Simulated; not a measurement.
# Geometry relaxation, with input and output: C2H4OSi (part 1 of 2)

The run: geometry relaxation of C2H4OSi. Method and program: RKS PBE0-D4/def2-TZVP.

Figures and captions count atoms from 1; the log counts them from 0 in places.

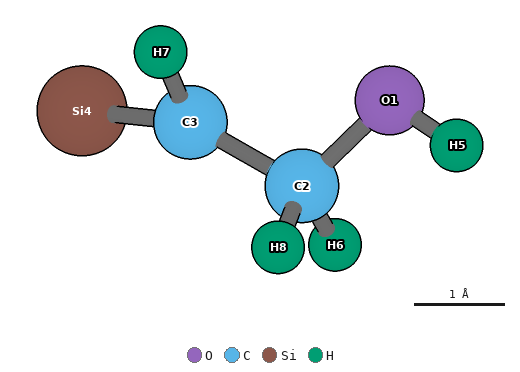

**Figure 1.** The structure as given in the input (ball-and-stick view, seen at a tilt; atoms are numbered from 1 in the order of the input). Bond lengths as drawn: C–C 1.50 Å, C–H 1.12 to 1.13 Å, C–O 1.42 Å, C–Si 1.72 Å and H–O 0.97 Å.

**Summary**

| quantity | value |
| --- | --- |
| outcome | converged |
| total energy | −12054.8504 eV |
| mean-field energy | −12054.7219 eV |
| dispersion energy | −0.1285 eV |
| SCF solution under orbital rotations | stable |
| largest force (length of the vector) at the end | 0.002 eV/Å |
| dipole moment | 1.58 D |
| hardware | 2 threads of Arm Neoverse V1, 23 GiB of memory available, shared host |
| wall time | 41 s (CPU time 78 s) |
| peak memory | 0.29 GiB |

**The input**
```yaml
crystal:
  periodic: [false, false, false]
  atoms:
    - {symbol: O, position_ang: [-1.289083, 0.297110, 1.358227]}
    - {symbol: C, position_ang: [-0.660354, 0.661931, 0.135984]}
    - {symbol: C, position_ang: [0.499012, -0.247045, -0.126991]}
    - {symbol: Si, position_ang: [1.290462, -1.246278, -1.285796]}
    - {symbol: H, position_ang: [-1.965016, 0.974657, 1.543069]}
    - {symbol: H, position_ang: [-1.368840, 0.621113, -0.729104]}
    - {symbol: H, position_ang: [1.169137, -0.353434, 0.773104]}
    - {symbol: H, position_ang: [-0.281177, 1.716641, 0.178505]}
basis:
  gaussian: {orbitals: def2-TZVP}
hamiltonian: {xc: pbe0, dispersion: d4}
relax: {f_tol: 0.005, max_steps: 200}
```

Command:
```bash
dft run in.yaml --threads 2 --pin off --events-out ev --progress --plain --max-ram 4352MiB
```

**What the program printed**
```
Functional definition: PBE0
  name "PBE0"
  cite "Adamo & Barone, J. Chem. Phys. 110, 6158 (1999) doi:10.1063/1.478522"
  cite "Perdew, Burke & Ernzerhof, Phys. Rev. Lett. 77, 3865 (1996) doi:10.1103/PhysRevLett.77.3865"
  parent pbe
  parameter a = 0.25
  parameter kappa = 0.804
  parameter beta = 0.06672455060314922
  exchange = (1 - a)*pbe_x(kappa = kappa, mu = beta*pi^2/3) + a*exact_x
  correlation = pbe_c(beta = beta)
955 factors; their error is unknown
mean field evaluation 1: about -12041.9144 eV, gradient 7.3e1 eV
mean field evaluation 2: about -11945.0147 eV, gradient 1.7e2 eV
mean field evaluation 4: about -12053.9625 eV, gradient 1.4e1 eV
mean field evaluation 8: about -12054.6498 eV, gradient 2.0e-1 eV
mean field evaluation 16: about -12054.6811 eV, gradient 5.6e-3 eV
mean field -12054.68113690 eV, -443.0013608247 hartree, gradient 1.7e-5 eV, S^2 0.000000; 0 other end points of the search recorded, 0 dependent functions left out
the calculation of the forces begins
reference -12054.68116564 eV, -443.0013618809 hartree; 19, 19 occupied and 135, 135 virtual orbitals, 955 factors
relax step   1: F+E_penalty+E_count = -12054.80764476 eV  Δ(F+E_penalty+E_count) = +0.000e0 eV  max|allowed force component| = 6.132e-1 eV/Å  Δτ_max = 0.0000 Å  (30 SCF iters, accepted)
these checks for a lower state are left out or cut short: starts, cluster_reference, orbital_swaps, neighbouring_geometries, increment
955 factors; their error is unknown
mean field -12054.71551099 eV, -443.0026240494 hartree, gradient 1.3e-5 eV, S^2 0.000000; 0 other end points of the search recorded, 0 dependent functions left out
the calculation of the forces begins
reference -12054.71553956 eV, -443.0026250992 hartree; 19, 19 occupied and 135, 135 virtual orbitals, 955 factors
relax step   2: F+E_penalty+E_count = -12054.84255420 eV  Δ(F+E_penalty+E_count) = -3.491e-2 eV  max|allowed force component| = 2.327e-1 eV/Å  Δτ_max = 0.0209 Å  (34 SCF iters, accepted)
these checks for a lower state are left out or cut short: starts, cluster_reference, orbital_swaps, neighbouring_geometries, increment
955 factors; their error is unknown
mean field evaluation 32: about -12054.7204 eV, gradient 5.4e-3 eV
mean field -12054.72037154 eV, -443.0028026711 hartree, gradient 1.1e-5 eV, S^2 0.000000; 0 other end points of the search recorded, 0 dependent functions left out
the calculation of the forces begins
reference -12054.72040000 eV, -443.0028037172 hartree; 19, 19 occupied and 135, 135 virtual orbitals, 955 factors
relax step   3: F+E_penalty+E_count = -12054.84778390 eV  Δ(F+E_penalty+E_count) = -5.230e-3 eV  max|allowed force component| = 3.185e-2 eV/Å  Δτ_max = 0.0179 Å  (34 SCF iters, accepted)
these checks for a lower state are left out or cut short: starts, cluster_reference, orbital_swaps, neighbouring_geometries, increment
955 factors; their error is unknown
mean field -12054.72063009 eV, -443.0028121728 hartree, gradient 1.1e-5 eV, S^2 0.000000; 0 other end points of the search recorded, 0 dependent functions left out
the calculation of the forces begins
reference -12054.72065857 eV, -443.0028132192 hartree; 19, 19 occupied and 135, 135 virtual orbitals, 955 factors
relax step   4: F+E_penalty+E_count = -12054.84806475 eV  Δ(F+E_penalty+E_count) = -2.808e-4 eV  max|allowed force component| = 2.826e-2 eV/Å  Δτ_max = 0.0121 Å  (34 SCF iters, accepted)
these checks for a lower state are left out or cut short: starts, cluster_reference, orbital_swaps, neighbouring_geometries, increment
955 factors; their error is unknown
mean field -12054.72079617 eV, -443.0028182760 hartree, gradient 1.1e-5 eV, S^2 0.000000; 0 other end points of the search recorded, 0 dependent functions left out
the calculation of the forces begins
reference -12054.72082464 eV, -443.0028193224 hartree; 19, 19 occupied and 135, 135 virtual orbitals, 955 factors
relax step   5: F+E_penalty+E_count = -12054.84829973 eV  Δ(F+E_penalty+E_count) = -2.350e-4 eV  max|allowed force component| = 4.315e-2 eV/Å  Δτ_max = 0.0098 Å  (34 SCF iters, accepted)
these checks for a lower state are left out or cut short: starts, cluster_reference, orbital_swaps, neighbouring_geometries, increment
955 factors; their error is unknown
mean field -12054.72135258 eV, -443.0028387239 hartree, gradient 9.0e-6 eV, S^2 0.000000; 0 other end points of the search recorded, 0 dependent functions left out
the calculation of the forces begins
reference -12054.72138109 eV, -443.0028397716 hartree; 19, 19 occupied and 135, 135 virtual orbitals, 955 factors
relax step   6: F+E_penalty+E_count = -12054.84907484 eV  Δ(F+E_penalty+E_count) = -7.751e-4 eV  max|allowed force component| = 4.134e-2 eV/Å  Δτ_max = 0.0338 Å  (35 SCF iters, accepted)
these checks for a lower state are left out or cut short: starts, cluster_reference, orbital_swaps, neighbouring_geometries, increment
955 factors; their error is unknown
mean field -12054.72167166 eV, -443.0028504495 hartree, gradient 1.5e-5 eV, S^2 0.000000; 0 other end points of the search recorded, 0 dependent functions left out
the calculation of the forces begins
reference -12054.72170025 eV, -443.0028515003 hartree; 19, 19 occupied and 135, 135 virtual orbitals, 955 factors
relax step   7: F+E_penalty+E_count = -12054.84984077 eV  Δ(F+E_penalty+E_count) = -7.659e-4 eV  max|allowed force component| = 8.525e-2 eV/Å  Δτ_max = 0.0660 Å  (33 SCF iters, accepted)
these checks for a lower state are left out or cut short: starts, cluster_reference, orbital_swaps, neighbouring_geometries, increment
955 factors; their error is unknown
mean field evaluation 64: about -12054.6915 eV, gradient 8.4e-4 eV
mean field -12054.72189243 eV, -443.0028585629 hartree, gradient 1.1e-5 eV, S^2 0.000000; 0 other end points of the search recorded, 0 dependent functions left out
the calculation of the forces begins
reference -12054.72192101 eV, -443.0028596132 hartree; 19, 19 occupied and 135, 135 virtual orbitals, 955 factors
relax step   8: F+E_penalty+E_count = -12054.85011999 eV  Δ(F+E_penalty+E_count) = -2.792e-4 eV  max|allowed force component| = 5.670e-2 eV/Å  Δτ_max = 0.0057 Å  (35 SCF iters, accepted)
these checks for a lower state are left out or cut short: starts, cluster_reference, orbital_swaps, neighbouring_geometries, increment
955 factors; their error is unknown
mean field -12054.72198252 eV, -443.0028618737 hartree, gradient 1.1e-5 eV, S^2 0.000000; 0 other end points of the search recorded, 0 dependent functions left out
the calculation of the forces begins
reference -12054.72201108 eV, -443.0028629233 hartree; 19, 19 occupied and 135, 135 virtual orbitals, 955 factors
relax step   9: F+E_penalty+E_count = -12054.85033527 eV  Δ(F+E_penalty+E_count) = -2.153e-4 eV  max|allowed force component| = 6.964e-3 eV/Å  Δτ_max = 0.0123 Å  (34 SCF iters, accepted)
these checks for a lower state are left out or cut short: starts, cluster_reference, orbital_swaps, neighbouring_geometries, increment
955 factors; their error is unknown
mean field -12054.72190116 eV, -443.0028588835 hartree, gradient 1.1e-5 eV, S^2 0.000000; 0 other end points of the search recorded, 0 dependent functions left out
the calculation of the forces begins
reference -12054.72192971 eV, -443.0028599329 hartree; 19, 19 occupied and 135, 135 virtual orbitals, 955 factors
relax step  10: F+E_penalty+E_count = -12054.85036223 eV  Δ(F+E_penalty+E_count) = -2.696e-5 eV  max|allowed force component| = 1.027e-2 eV/Å  Δτ_max = 0.0109 Å  (34 SCF iters, accepted)
these checks for a lower state are left out or cut short: starts, cluster_reference, orbital_swaps, neighbouring_geometries, increment
955 factors; their error is unknown
mean field -12054.72187291 eV, -443.0028578457 hartree, gradient 1.1e-5 eV, S^2 0.000000; 0 other end points of the search recorded, 0 dependent functions left out
the calculation of the forces begins
reference -12054.72190147 eV, -443.0028588950 hartree; 19, 19 occupied and 135, 135 virtual orbitals, 955 factors
relax step  11: F+E_penalty+E_count = -12054.85036992 eV  Δ(F+E_penalty+E_count) = -7.690e-6 eV  max|allowed force component| = 6.376e-3 eV/Å  Δτ_max = 0.0057 Å  (35 SCF iters, accepted)
these checks for a lower state are left out or cut short: starts, cluster_reference, orbital_swaps, neighbouring_geometries, increment
955 factors; their error is unknown
mean field evaluation 96: about -12054.7219 eV, gradient 1.1e-5 eV
mean field -12054.72189030 eV, -443.0028584845 hartree, gradient 1.1e-5 eV, S^2 0.000000; 0 other end points of the search recorded, 0 dependent functions left out
the calculation of the forces begins
reference -12054.72191885 eV, -443.0028595339 hartree; 19, 19 occupied and 135, 135 virtual orbitals, 955 factors
relax step  12: F+E_penalty+E_count = -12054.85037482 eV  Δ(F+E_penalty+E_count) = -4.897e-6 eV  max|allowed force component| = 1.447e-3 eV/Å  Δτ_max = 0.0021 Å  (35 SCF iters, accepted)
```

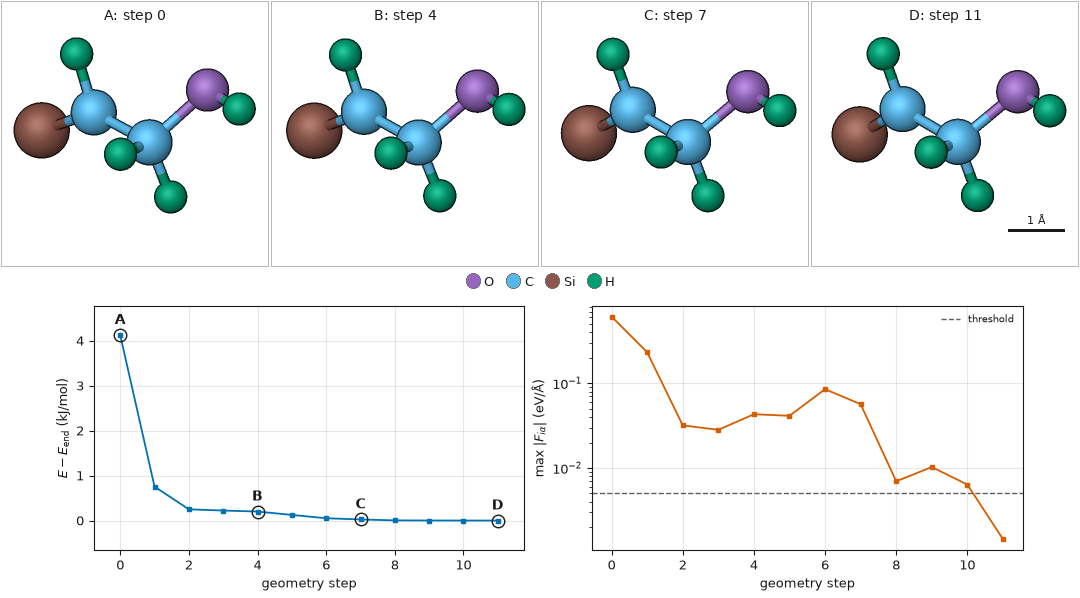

**Figure 2.** Frames of the relaxation (ball-and-stick view, seen at a tilt) above the curves, on which the letters mark them (the first geometry is step 0 here and step 1 in the log).
